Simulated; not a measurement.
**C5H14InN: one molecule under many settings**

How do the results and run time of C5H14InN respond when the settings are drawn wide?

The runs use an electronic-structure code, Gaussian basis; the settings change from run to run.

**1. The geometry**

The structure was relaxed beforehand with PBE0-D4 in a triple-zeta def2 set. In takes a core potential in def2 sets; no spin-orbit term is included.

SMILES `C[CH2][In]([NH2])[CH](C)C`, 21 atoms, charge 0, spin multiplicity 1.

Atoms are counted from 1 here; the program's logs count them from 0.

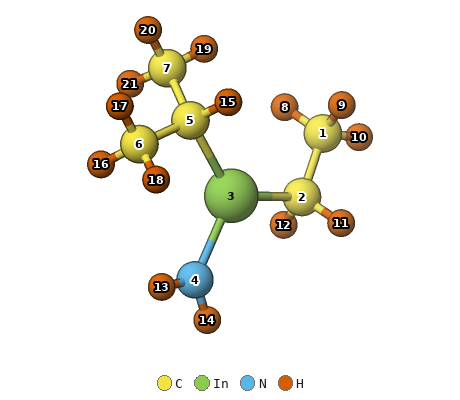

The geometry (carbon yellow, indium green, nitrogen blue, hydrogen orange); atoms are numbered from 1 in the order of the file.

**2. B97/def2-mTZVPP**

This run has unrestricted orbitals, a point charge of 2.00 e beside it.

in.yaml

```yaml
crystal:
  periodic: [false, false, false]
  atoms:
    - {symbol: C, position_ang: [2.716775, -1.318832, 0.481498]}
    - {symbol: C, position_ang: [1.563293, -1.960543, -0.278600]}
    - {symbol: In, position_ang: [-0.264136, -0.801476, -0.339986]}
    - {symbol: N, position_ang: [-1.693307, -1.532195, -1.574549]}
    - {symbol: C, position_ang: [-0.861381, 1.038136, 0.663158]}
    - {symbol: C, position_ang: [-2.245342, 1.485341, 0.216808]}
    - {symbol: C, position_ang: [0.171917, 2.142865, 0.476977]}
    - {symbol: H, position_ang: [3.014318, -0.363663, 0.040373]}
    - {symbol: H, position_ang: [2.457247, -1.119599, 1.524831]}
    - {symbol: H, position_ang: [3.605881, -1.958882, 0.488794]}
    - {symbol: H, position_ang: [1.303904, -2.930235, 0.157271]}
    - {symbol: H, position_ang: [1.844132, -2.163388, -1.316198]}
    - {symbol: H, position_ang: [-2.595364, -1.107281, -1.712808]}
    - {symbol: H, position_ang: [-1.600466, -2.361894, -2.136795]}
    - {symbol: H, position_ang: [-0.902799, 0.784927, 1.728864]}
    - {symbol: H, position_ang: [-2.269506, 1.716186, -0.852795]}
    - {symbol: H, position_ang: [-2.555766, 2.395742, 0.746833]}
    - {symbol: H, position_ang: [-3.006755, 0.723344, 0.402552]}
    - {symbol: H, position_ang: [1.159653, 1.856440, 0.847819]}
    - {symbol: H, position_ang: [-0.127322, 3.054040, 1.011883]}
    - {symbol: H, position_ang: [0.285033, 2.420977, -0.575911]}
basis:
  gaussian: {orbitals: def2-mTZVPP, point_charges: [{charge: 2.00, position_ang: [6.806, 0.275, 0.078]}]}
magnetization: {spin_polarized: true, initial_magnetization: 0}
hamiltonian: {xc: {name: B97}}
```

Command:

```
dft run in.yaml --threads 2 --pin off --events-out ev --progress --plain --max-ram 32768MiB --backend cpu
```

Output:

```text
Functional definition: B97
  name "B97"
  cite "Becke, J. Chem. Phys. 107, 8554 (1997) doi:10.1063/1.475007"
  parameter cx = 0.1943
  parameter cx0 = 0.8094
  parameter cx1 = 0.5073
  parameter cx2 = 0.7481
  parameter css0 = 0.1737
  parameter css1 = 2.3487
  parameter css2 = -2.4868
  parameter cos0 = 0.9454
  parameter cos1 = 0.7471
  parameter cos2 = -4.5961
  exchange = spin_sum(e_x_unif_s*poly(b97_u_x, cx0, cx1, cx2)) + cx*exact_x
  correlation = spin_sum(e_c_pw_same_spin*poly(b97_u_same, css0, css1, css2))
      + integral(e_c_pw_opposite_spin*poly(b97_u_opposite, cos0, cos1, cos2))
2297 factors; their error is unknown
mean field evaluation 1: about -12053.6053 eV, gradient 7.5e1 eV
mean field evaluation 2: about -12009.7490 eV, gradient 1.1e2 eV
mean field evaluation 4: about -12078.0471 eV, gradient 8.1e0 eV
mean field evaluation 8: about -12078.3404 eV, gradient 2.1e-1 eV
mean field evaluation 16: about -12078.3513 eV, gradient 2.2e-4 eV
mean field -12078.35134336 eV, -443.8712248681 hartree, gradient 1.1e-5 eV, S^2 0.000000; 0 other end points of the search recorded, 0 dependent functions left out
reference -12078.35138608 eV, -443.8712264379 hartree; 36, 36 occupied and 189, 189 virtual orbitals, 2297 factors
Total energy: -12078.35138608 eV, -443.8712264379 hartree
```

Run time: 34 s. Hardware: 2 threads of AMD EPYC 7R13, shared host; peak memory 1.3 GiB.

⟨S²⟩ 0.000.

**3. B3LYP/def2-mTZVP**

Set apart from the defaults: charge -1, multiplicity 2, restricted open-shell orbitals, D3(BJ) dispersion, high accuracy.

in.yaml: that of step 2 with these lines changed.

```diff
@@ -25,4 +25,7 @@
 basis:
-  gaussian: {orbitals: def2-mTZVPP, point_charges: [{charge: 2.00, position_ang: [6.806, 0.275, 0.078]}]}
-magnetization: {spin_polarized: true, initial_magnetization: 0}
-hamiltonian: {xc: {name: B97}}
+  gaussian: {orbitals: def2-mTZVP}
+total_charge: -1
+magnetization: {spin_polarized: false, initial_magnetization: 1}
+hamiltonian: {xc: {name: B3LYP}, dispersion: d3bj}
+accuracy: high
+output: {forces: true}
```

The command is unchanged.

Output:

```text
Functional definition: B3LYP
  name "B3LYP"
  cite "Stephens, Devlin, Chabalowski & Frisch, J. Phys. Chem. 98, 11623 (1994) doi:10.1021/j100096a001"
  cite "Becke, Phys. Rev. A 38, 3098 (1988) doi:10.1103/PhysRevA.38.3098"
  cite "Lee, Yang & Parr, Phys. Rev. B 37, 785 (1988) doi:10.1103/PhysRevB.37.785"
  cite "Vosko, Wilk & Nusair, Can. J. Phys. 58, 1200 (1980) doi:10.1139/p80-159"
  parameter a0 = 0.2
  parameter ax = 0.72
  parameter ac = 0.81
  exchange = (1 - a0 - ax)*slater_x + ax*b88_x + a0*exact_x
  correlation = (1 - ac)*vwn_rpa_c + ac*lyp_c
4278 factors; integrals over basis functions are off by at most 2.3e-8 eV
mean field evaluation 1: about -12056.8175 eV, gradient 1.0e2 eV
mean field evaluation 2: about -12056.8725 eV, gradient 1.0e2 eV
mean field evaluation 4: about -12076.3219 eV, gradient 3.7e1 eV
mean field evaluation 8: about -12080.5150 eV, gradient 8.2e-1 eV
mean field evaluation 16: about -12080.5146 eV, gradient 5.7e-3 eV
mean field evaluation 32: about -12080.5146 eV, gradient 5.3e-8 eV
mean field evaluation 64: about -12080.4924 eV, gradient 2.3e0 eV
mean field evaluation 96: about -12079.7845 eV, gradient 1.1e1 eV
mean field -12080.51456851 eV, -443.9507219260 hartree, gradient 5.3e-8 eV, S^2 0.750000; 11 other end points of the search recorded, 0 dependent functions left out
the calculation of the forces begins
reference -12080.51462656 eV, -443.9507240593 hartree; 37, 36 occupied and 155, 156 virtual orbitals, 4278 factors
Total energy: -12081.34226600 eV, -443.9811392476 hartree
Atom 0 at     2.716775    -1.318832     0.481498 Å, force     0.065540    -0.058063    -0.037480 eV/Å
Atom 1 at     1.563293    -1.960543    -0.278600 Å, force     0.261758    -0.437388    -0.104300 eV/Å
Atom 2 at    -0.264136    -0.801476    -0.339986 Å, force     0.500028     0.301516     0.623510 eV/Å
Atom 3 at    -1.693307    -1.532195    -1.574549 Å, force    -0.838990    -0.443243    -0.720597 eV/Å
Atom 4 at    -0.861381     1.038136     0.663158 Å, force     0.049350     0.164493     0.247997 eV/Å
Atom 5 at    -2.245342     1.485341     0.216808 Å, force    -0.024380     0.055722    -0.020486 eV/Å
Atom 6 at     0.171917     2.142865     0.476977 Å, force    -0.070163     0.150247    -0.008511 eV/Å
Atom 7 at     3.014318    -0.363663     0.040373 Å, force    -0.045460     0.022929    -0.046952 eV/Å
Atom 8 at     2.457247    -1.119599     1.524831 Å, force    -0.056475    -0.011472     0.020281 eV/Å
Atom 9 at     3.605881    -1.958882     0.488794 Å, force     0.152830    -0.049903     0.045564 eV/Å
Atom 10 at     1.303904    -2.930235     0.157271 Å, force     0.124356     0.083612     0.039636 eV/Å
Atom 11 at     1.844132    -2.163388    -1.316198 Å, force     0.111500     0.041087     0.051882 eV/Å
Atom 12 at    -2.595364    -1.107281    -1.712808 Å, force    -0.153625     0.051363    -0.052197 eV/Å
Atom 13 at    -1.600466    -2.361894    -2.136795 Å, force    -0.013111    -0.135127    -0.114161 eV/Å
Atom 14 at    -0.902799     0.784927     1.728864 Å, force    -0.044706     0.072723    -0.081053 eV/Å
Atom 15 at    -2.269506     1.716186    -0.852795 Å, force     0.036770    -0.018483    -0.017881 eV/Å
Atom 16 at    -2.555766     2.395742     0.746833 Å, force    -0.075929     0.132220     0.047515 eV/Å
Atom 17 at    -3.006755     0.723344     0.402552 Å, force     0.036247    -0.029274     0.011916 eV/Å
Atom 18 at     1.159653     1.856440     0.847819 Å, force    -0.022501    -0.021932    -0.041306 eV/Å
Atom 19 at    -0.127322     3.054040     1.011883 Å, force    -0.023231     0.234111     0.168104 eV/Å
Atom 20 at     0.285033     2.420977    -0.575911 Å, force     0.030193    -0.105140    -0.011478 eV/Å
Dipole moment:     0.094409     0.142020     0.089315 e Å
```

Run time: 74 s. Hardware: 2 threads of AMD EPYC 7R13, shared host; peak memory 1.7 GiB.

Largest force 1.191 eV/Å.

**4. r2SCANh/def2-TZVP**

Set apart from the defaults: D3(BJ) with three-body dispersion.

in.yaml: that of step 3 with these lines changed.

```diff
@@ -25,7 +25,4 @@
 basis:
-  gaussian: {orbitals: def2-mTZVP}
-total_charge: -1
-magnetization: {spin_polarized: false, initial_magnetization: 1}
-hamiltonian: {xc: {name: B3LYP}, dispersion: d3bj}
-accuracy: high
+  gaussian: {orbitals: def2-TZVP}
+hamiltonian: {xc: {name: r2SCANh}, dispersion: d3bjatm}
 output: {forces: true}
```

Command:

```
dft run in.yaml --threads 2 --pin off --events-out ev --progress --plain --max-ram 32768MiB --backend cuda --devices 0, --max-vram 18GiB
```

Output:

```text
Functional definition: r2SCANh
  name "r2SCANh"
  cite "Bursch, Neugebauer, Ehlert & Grimme, J. Chem. Phys. 156, 134105 (2022) doi:10.1063/5.0086040"
  cite "Furness, Kaplan, Ning, Perdew & Sun, J. Phys. Chem. Lett. 11, 8208 (2020) doi:10.1021/acs.jpclett.0c02405"
  cite "Furness, Kaplan, Ning, Perdew & Sun, J. Phys. Chem. Lett. 11, 9248 (2020) doi:10.1021/acs.jpclett.0c03077"
  parent r2scan
  parameter a = 0.1
  parameter k0 = 0.174
  parameter k1 = 0.065
  parameter a1 = 4.9479
  exchange = (1 - a)*r2scan_x(k0 = k0, k1 = k1, a1 = a1) + a*exact_x
  correlation = r2scan_c
2059 factors; their error is unknown
mean field evaluation 1: about -12048.2980 eV, gradient 1.1e2 eV
mean field evaluation 2: about -12000.9853 eV, gradient 1.6e2 eV
mean field evaluation 4: about -12076.6274 eV, gradient 1.3e1 eV
mean field evaluation 8: about -12077.0366 eV, gradient 2.9e-1 eV
mean field evaluation 16: about -12077.0029 eV, gradient 9.5e-3 eV
mean field -12077.00289477 eV, -443.8216702962 hartree, gradient 4.0e-5 eV, S^2 0.000000; 0 other end points of the search recorded, 0 dependent functions left out
the calculation of the forces begins
reference -12077.00291480 eV, -443.8216710325 hartree; 36, 36 occupied and 284, 284 virtual orbitals, 2059 factors
Total energy: -12077.15454166 eV, -443.8272432166 hartree
Atom 0 at     2.716775    -1.318832     0.481498 Å, force     0.077054     0.053897     0.054254 eV/Å
Atom 1 at     1.563293    -1.960543    -0.278600 Å, force    -0.027709    -0.090194    -0.062076 eV/Å
Atom 2 at    -0.264136    -0.801476    -0.339986 Å, force     0.037382     0.029162     0.027023 eV/Å
Atom 3 at    -1.693307    -1.532195    -1.574549 Å, force    -0.023387    -0.005068    -0.014852 eV/Å
Atom 4 at    -0.861381     1.038136     0.663158 Å, force    -0.012315    -0.040438     0.070103 eV/Å
Atom 5 at    -2.245342     1.485341     0.216808 Å, force    -0.092627     0.019359    -0.037340 eV/Å
Atom 6 at     0.171917     2.142865     0.476977 Å, force     0.076139     0.070305    -0.020089 eV/Å
Atom 7 at     3.014318    -0.363663     0.040373 Å, force    -0.018373    -0.050862     0.019827 eV/Å
Atom 8 at     2.457247    -1.119599     1.524831 Å, force     0.008869    -0.010507    -0.053387 eV/Å
Atom 9 at     3.605881    -1.958882     0.488794 Å, force    -0.042096     0.029480    -0.000432 eV/Å
Atom 10 at     1.303904    -2.930235     0.157271 Å, force     0.010430     0.036125    -0.016001 eV/Å
Atom 11 at     1.844132    -2.163388    -1.316198 Å, force    -0.008711     0.006213     0.039620 eV/Å
Atom 12 at    -2.595364    -1.107281    -1.712808 Å, force     0.025160    -0.025457    -0.006504 eV/Å
Atom 13 at    -1.600466    -2.361894    -2.136795 Å, force    -0.018767     0.028005     0.010594 eV/Å
Atom 14 at    -0.902799     0.784927     1.728864 Å, force     0.000732     0.008377    -0.031402 eV/Å
Atom 15 at    -2.269506     1.716186    -0.852795 Å, force     0.008618    -0.010535     0.044536 eV/Å
Atom 16 at    -2.555766     2.395742     0.746833 Å, force     0.014804    -0.035939    -0.021694 eV/Å
Atom 17 at    -3.006755     0.723344     0.402552 Å, force     0.036407     0.032317    -0.008606 eV/Å
Atom 18 at     1.159653     1.856440     0.847819 Å, force    -0.049262     0.010952    -0.017657 eV/Å
Atom 19 at    -0.127322     3.054040     1.011883 Å, force     0.008212    -0.038367    -0.022012 eV/Å
Atom 20 at     0.285033     2.420977    -0.575911 Å, force    -0.010559    -0.016826     0.046093 eV/Å
Dipole moment:     0.048839    -0.009877     0.053544 e Å
```

Run time: 4.9 s. Hardware: 1 × H100 (card shared with other runs) with 2 threads of AMD EPYC 7R13, shared host; peak host memory 0.96 GiB.

Largest force 0.113 eV/Å, dipole 0.35 D.

**5. RPA/def2-TZVP**

Set apart from the defaults: charge +1, multiplicity 2, finite nuclei, the search for lower states set to off.

in.yaml: that of step 4 with these lines changed.

```diff
@@ -25,4 +25,7 @@
 basis:
-  gaussian: {orbitals: def2-TZVP}
-hamiltonian: {xc: {name: r2SCANh}, dispersion: d3bjatm}
-output: {forces: true}
+  gaussian: {orbitals: def2-TZVP, nuclear_model: gaussian}
+total_charge: 1
+magnetization: {spin_polarized: true, initial_magnetization: 1}
+hamiltonian: {xc: {name: HF}}
+correlation: {method: rpa}
+scf: {lower_state_search: off}
```

The command is unchanged.

Output:

```text
Functional definition: HF
  name "HF"
  cite "Fock, Z. Phys. 61, 126 (1930) doi:10.1007/BF01340294"
  parent pbe
  exchange = exact_x
  correlation = 0
these checks for a lower state are left out or cut short: stability, starts, cluster_reference, orbital_swaps, neighbouring_geometries, increment
2366 factors; integrals over basis functions are off by at most 1.4e-3 eV
mean field evaluation 1: about -11988.2326 eV, gradient 4.7e1 eV
mean field evaluation 2: about -11988.2330 eV, gradient 4.7e1 eV
mean field evaluation 4: about -11998.5528 eV, gradient 5.0e0 eV
mean field evaluation 8: about -11998.8627 eV, gradient 2.0e-1 eV
mean field -11998.86430612 eV, -440.9501301274 hartree, gradient 1.5e-6 eV, S^2 0.850823; 0 other end points of the search recorded, 0 dependent functions left out
10 core orbitals not correlated: weight in the atoms' cores, before any rotation towards them, 1.000 or more for the frozen orbitals, at most 0.000 for the correlated occupied ones
reference -11998.86430612 eV, -440.9501301274 hartree; 26, 25 occupied and 284, 285 virtual orbitals, 2366 factors
Total energy: -12041.32030355 eV, -442.5103592553 hartree
Checks for a lower state left out: stability, starts, cluster_reference, orbital_swaps, neighbouring_geometries, increment
```

Run time: 8 s. Hardware: 1 × H100 (card shared with other runs) with 2 threads of AMD EPYC 7R13, shared host; peak host memory 1.6 GiB.

⟨S²⟩ 0.851. The spin excess of 0.10 shows a contaminated determinant.

(Continued in part 2 of 2.)
